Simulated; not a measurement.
**TaN: one change and its effect**

System: TaN (P-6m2, 2 atoms in the cell).
Method of run A: DFT, LDA, plane waves, PAW, no spin polarisation.

The structure derives from an entry of the Crystallography Open Database. Text and figures count atoms from 1; the logs count them from 0 in places.

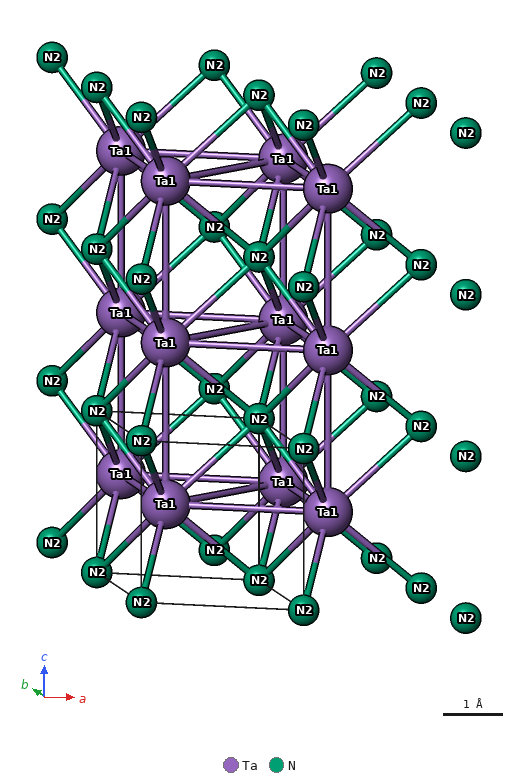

Figure 1. The starting structure (ball-and-stick view of the cell of the calculation, repeated 2 × 2 × 3, seen at an oblique angle; atoms are numbered from 1 in the order of the input). Near neighbours in the crystal (not all of them lie inside the picture): Ta has 6 N at 2.19 Å and 8 Ta at 2.84 to 2.89 Å; N has 6 Ta at 2.19 Å.

## The input, run A
```yaml
crystal:
  lattice:
    - [2.8886139281, 0.0, 0.0]
    - [-1.4443069641, 2.5016130435, 0.0]
    - [0.0, 0.0, 2.836304428]
  atoms:
    - { symbol: Ta, position: [0.3333333333, 0.6666666667, 0.5] }
    - { symbol: "N", position: [0.0, 0.0, 0.0] }
basis:
  ecutwfc: "550 eV"
kpoints:
  mp_grid: { grid: [18, 18, 14] }
hamiltonian:
  xc: lda
scf:
  occupations: { method: fermi_dirac, width: 0.15 }
output:
  forces: true
  eigenvalues: true
  stress: true
relax:
  adjacent_minimum: "off"
  f_tol: 0.001
  max_steps: 60
  cell: { stress_tol: 0.02, p_target: 18.0 }
```

Command:
```bash
dft run input.yaml --threads 1 --pin off --max-ram 3072MiB --backend cpu --events-out ev --progress --plain --runs-dir out
```

Hardware: 1 thread of AMD EPYC (Zen 3), 189 GiB of memory available, shared host.

## Output, shortened to warnings, some set-up lines, iterations and results (run A)
```
Basis set: ecut = 550 eV, 611 PW (Γ)
Symmetry: 12 space group operations
k-points: 296 of 4536 (time reversal used)
Initial density: superposition of atomic densities (neutral atoms: chi_scale 0, normalization atom), corrected by the library's trained network
[...]
SCF iter   1: F=—  HF=-10059.291868 eV  |F-HF|=—  |Δ(HF+E_count)|=         —  Δρ=1.67e-2  dr2=5.99e-2  ethr=1.77e-3  ⟨swp⟩=5.5  Hψ=19473  notcnv=0
SCF iter   2: F=—  HF=-10059.285565 eV  |F-HF|=—  |Δ(HF+E_count)|=   6.30e-3  Δρ=1.10e-2  dr2=2.98e-2  ethr=3.33e-4  ⟨swp⟩=1.0  Hψ=6216  notcnv=0
SCF iter   3: F=—  HF=-10059.278248 eV  |F-HF|=—  |Δ(HF+E_count)|=   7.32e-3  Δρ=1.38e-3  dr2=1.65e-4  ethr=1.66e-4  ⟨swp⟩=2.2  Hψ=5035  notcnv=0
SCF iter   4: F=—  HF=-10059.278168 eV  |F-HF|=—  |Δ(HF+E_count)|=   7.98e-5  Δρ=2.78e-4  dr2=9.78e-6  ethr=9.15e-7  ⟨swp⟩=2.0  Hψ=6379  notcnv=0
SCF iter   5: F=—  HF=-10059.278165 eV  |F-HF|=—  |Δ(HF+E_count)|=   3.21e-6  Δρ=2.45e-5  dr2=5.97e-8  ethr=5.43e-8  ⟨swp⟩=2.9  Hψ=6558  notcnv=0
[... 33 lines ...]
SCF iter   7: F=-10059.238356 eV  HF=-10059.238356 eV  |F-HF|=3.64e-12  |Δ(HF+E_count)|=  1.82e-12  Δρ=2.99e-9  dr2=1.25e-15  ethr=1.00e-12  ⟨swp⟩=1.0  Hψ=3848  notcnv=0
SCF iter   8: F=-10059.238356 eV  HF=-10059.238356 eV  |F-HF|=3.64e-12  |Δ(HF+E_count)|=  1.82e-12  Δρ=1.81e-10  dr2=4.90e-18  ethr=1.00e-12  ⟨swp⟩=1.0  Hψ=3848  notcnv=0
SCF iter   9: F=-10059.238356 eV  HF=-10059.238356 eV  |F-HF|=9.09e-12  |Δ(HF+E_count)|=    0.00e0  Δρ=2.76e-10  dr2=1.57e-17  ethr=1.00e-12  ⟨swp⟩=2.2  Hψ=10070  notcnv=0
SCF 5 converged in 9 iterations: F = -10059.238356 eV  dr2 = 1.57e-17
relax step   5: F+E_penalty+E_count = -10059.23835569 eV  Δ(F+E_penalty+E_count) = +3.696e-5 eV  max|allowed force component| = 8.327e-17 eV/Å  Δτ_max = 0.0000 Å  P = +17.997 …
basis re-selected at this cell: Δ(F+E_penalty+E_count) = +3.696e-5 eV, ΔP = +0.001 GPa vs the last step (what re-selecting the basis moved, of the pressure what is left beyond the Pulay correction that the steps carried, after the strain that the cell walked since its last selection, with what the …
SCF converged after 9 iterations
Free energy (F): -10059.238356 eV
Harris-Foulkes:  -10059.238356 eV  (|F-HF|=9.09e-12)
Internal energy: -10059.227682 eV  (E = F + TS)
E sigma→0 (E₀):  -10059.233019 eV
Entropy (-TS):   -0.010674 eV (-5.337 meV/atom)
Fermi energy:    21.653590 eV
--- Per-component energies (eV) ---
  E_band       = -28.106617
  E_kinetic    = 505.276381
  E_local      = -559.015597  (includes V_loc(G=0)·N_el)
  E_nonlocal   = 68.209252
  E_hartree    = 190.841288
  E_xc         = -279.568948
  E_vxc        = -284.228298  (∫ρ·V_xc dr)
  E_paw        = -8268.415368  (= ΣΔE_a)
  E_vpaw       = -140.030965  (= ΣTr[D̂ρ^β])
  E_aug_tail   = 0.000033  (compensation charges beyond the density's cutoff)
  E_ewald      = -1716.893670
  E_core_change = 0.338947  (= ΣΔE_core)
  E_smearing   = -0.010674  (= −TS)
  E_closure    = 0.000000  (closes the sum)
  Σ components = -10059.238356   (vs F -10059.238356, Δ=0.00e0)
--- Forces (eV/Å), atoms counted from 1 ---
  atom   1  Ta     0.00000000     0.00000000    -0.00000000
  atom   2  N      0.00000000     0.00000000    -0.00000000
  max |Σ_I F_I| component: 4.26e-16 eV/Å
--- Stress (GPa, compression-positive) ---
       17.987275       0.000000       0.000000
        0.000000      17.987275       0.000000
        0.000000       0.000000      18.016620
  P = ⅓ Tr σ = 17.9971 GPa (179.971 kbar)
--- Relaxed structure (4 steps of the walk, 4 accepted, 1 SCFs on fresh bases) ---
  F+E_penalty+E_count = -10059.23835569 eV   max|allowed force component| = 8.327e-17 eV/Å   (the final SCF, on the basis selected at the relaxed cell)
  cell:  # Å, volume = 19.9807 Å³
    - [2.8626230460416906, 2.8607682008896888e-11, 0.0]
    - [-1.4313115230456204, 2.4791042793165907, 0.0]
    - [0.0, 0.0, 2.8154795967379305]
  atoms:
    - { symbol: Ta, position: [0.33333333333333337, 0.6666666666666666, 0.5] }
    - { symbol: N, position: [3.0814879110195774e-33, -2.7755575615628904e-17, 0.0] }
```

The input of run B differs as follows (lines with − go, lines with + come):
```diff
-  ecutwfc: "550 eV"
+  ecutwfc: 420
```

Predict how the results change.

The free energy of run B is 3.5 meV per atom higher, which measures how much it depends on this numerical setting. More plane waves can only lower the energy of a fixed Hamiltonian, so the higher cutoff gives the lower value. The SCF takes 47 iterations over all geometry steps against 33.

## Output, shortened to warnings, some set-up lines, iterations and results (run B)
```
Basis set: ecut = 420 eV, 405 PW (Γ)
Symmetry: 12 space group operations
k-points: 296 of 4536 (time reversal used)
Initial density: superposition of atomic densities (neutral atoms: chi_scale 0, normalization atom), corrected by the library's trained network
[...]
SCF iter   1: F=—  HF=-10059.285065 eV  |F-HF|=—  |Δ(HF+E_count)|=         —  Δρ=1.67e-2  dr2=6.08e-2  ethr=1.77e-3  ⟨swp⟩=5.4  Hψ=19210  notcnv=0
SCF iter   2: F=—  HF=-10059.278584 eV  |F-HF|=—  |Δ(HF+E_count)|=   6.48e-3  Δρ=1.10e-2  dr2=3.00e-2  ethr=3.38e-4  ⟨swp⟩=1.0  Hψ=6216  notcnv=0
SCF iter   3: F=—  HF=-10059.271212 eV  |F-HF|=—  |Δ(HF+E_count)|=   7.37e-3  Δρ=1.39e-3  dr2=1.84e-4  ethr=1.67e-4  ⟨swp⟩=2.3  Hψ=5083  notcnv=0
SCF iter   4: F=—  HF=-10059.271131 eV  |F-HF|=—  |Δ(HF+E_count)|=   8.08e-5  Δρ=2.95e-4  dr2=9.54e-6  ethr=1.02e-6  ⟨swp⟩=2.1  Hψ=6255  notcnv=0
SCF iter   5: F=—  HF=-10059.271125 eV  |F-HF|=—  |Δ(HF+E_count)|=   5.32e-6  Δρ=2.62e-5  dr2=7.04e-8  ethr=5.30e-8  ⟨swp⟩=2.9  Hψ=6443  notcnv=0
[... 51 lines ...]
SCF iter   6: F=-10059.231275 eV  HF=-10059.231275 eV  |F-HF|=5.46e-12  |Δ(HF+E_count)|=  3.64e-12  Δρ=4.16e-9  dr2=3.45e-15  ethr=1.00e-12  ⟨swp⟩=1.0  Hψ=3848  notcnv=0
SCF iter   7: F=-10059.231275 eV  HF=-10059.231275 eV  |F-HF|=5.46e-12  |Δ(HF+E_count)|=  5.46e-12  Δρ=1.24e-9  dr2=3.12e-16  ethr=1.00e-12  ⟨swp⟩=1.0  Hψ=3848  notcnv=0
SCF iter   8: F=-10059.231275 eV  HF=-10059.231275 eV  |F-HF|=5.46e-12  |Δ(HF+E_count)|=    0.00e0  Δρ=4.88e-10  dr2=4.94e-17  ethr=1.00e-12  ⟨swp⟩=2.0  Hψ=10296  notcnv=0
SCF 7 converged in 8 iterations: F = -10059.231275 eV  dr2 = 4.94e-17
relax step   7: F+E_penalty+E_count = -10059.23127497 eV  Δ(F+E_penalty+E_count) = +2.282e-5 eV  max|allowed force component| = 7.401e-17 eV/Å  Δτ_max = 0.0000 Å  P = +17.998 …
basis re-selected at this cell: Δ(F+E_penalty+E_count) = +2.282e-5 eV, ΔP = -0.001 GPa vs the last step (what re-selecting the basis moved, of the pressure what is left beyond the Pulay correction that the steps carried, after the strain that the cell walked since its last selection, with what the …
SCF converged after 8 iterations
Free energy (F): -10059.231275 eV
Harris-Foulkes:  -10059.231275 eV  (|F-HF|=5.46e-12)
Internal energy: -10059.220604 eV  (E = F + TS)
E sigma→0 (E₀):  -10059.225939 eV
Entropy (-TS):   -0.010671 eV (-5.336 meV/atom)
Fermi energy:    21.654211 eV
--- Per-component energies (eV) ---
  E_band       = -28.100035
  E_kinetic    = 505.414762
  E_local      = -558.983100  (includes V_loc(G=0)·N_el)
  E_nonlocal   = 68.068704
  E_hartree    = 190.831626
  E_xc         = -279.606050
  E_vxc        = -284.276864  (∫ρ·V_xc dr)
  E_paw        = -8268.373534  (= ΣΔE_a)
  E_vpaw       = -139.987039  (= ΣTr[D̂ρ^β])
  E_aug_tail   = 0.000252  (compensation charges beyond the density's cutoff)
  E_ewald      = -1716.912209
  E_core_change = 0.338947  (= ΣΔE_core)
  E_smearing   = -0.010671  (= −TS)
  E_closure    = 0.000000  (closes the sum)
  Σ components = -10059.231275   (vs F -10059.231275, Δ=0.00e0)
--- Forces (eV/Å), atoms counted from 1 ---
  atom   1  Ta     0.00000000     0.00000000     0.00000000
  atom   2  N      0.00000000     0.00000000     0.00000000
  max |Σ_I F_I| component: 3.15e-16 eV/Å
--- Stress (GPa, compression-positive) ---
       17.997306       0.000000      -0.000000
        0.000000      17.997306       0.000000
       -0.000000       0.000000      17.998088
  P = ⅓ Tr σ = 17.9976 GPa (179.976 kbar)
--- Relaxed structure (5 steps of the walk, 5 accepted, 2 SCFs on fresh bases) ---
  F+E_penalty+E_count = -10059.23127497 eV   max|allowed force component| = 7.401e-17 eV/Å   (the final SCF, on the basis selected at the relaxed cell)
  cell:  # Å, volume = 19.9802 Å³
    - [2.862545716009943, 2.8606911345835667e-11, 0.0]
    - [-1.4312728580297458, 2.4790373095446223, 0.0]
    - [0.0, 0.0, 2.8155520865841073]
  atoms:
    - { symbol: Ta, position: [0.33333333333333326, 0.6666666666666666, 0.5] }
    - { symbol: N, position: [3.0814879110195774e-33, -2.7755575615628914e-17, 0.0] }
```

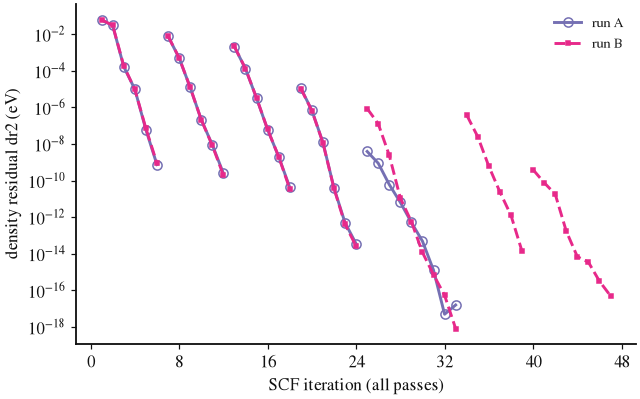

Figure 2. Convergence of the two runs: density residual dr2 against the SCF iteration. A break in a curve parts two SCF passes. Run A takes 33 iterations in all, and run B takes 47.

## The two runs side by side

| quantity | run A | run B |
| --- | --- | --- |
| outcome | converged | converged |
| free energy per atom (eV) | −5029.6192 | −5029.6156 |
| energy per atom, smearing taken to zero (eV) | −5029.6165 | −5029.6130 |
| gap on the mesh (eV) | 0.00 | 0.00 |
| pressure (GPa) | 18.00 | 18.00 |
| largest force (eV/Å) | 0.000 | 0.000 |
| SCF iterations | 33 | 47 |
| irreducible k-points | 296 | 296 |
| wall time (shared host) | 2.2 min | 2.1 min |

For both runs: Results for this metal are sensitive to the k-point mesh. Spin–orbit coupling is left out, which matters for Ta. The cell was relaxed to the target pressure of the input; what is minimised is then the enthalpy E + pV.
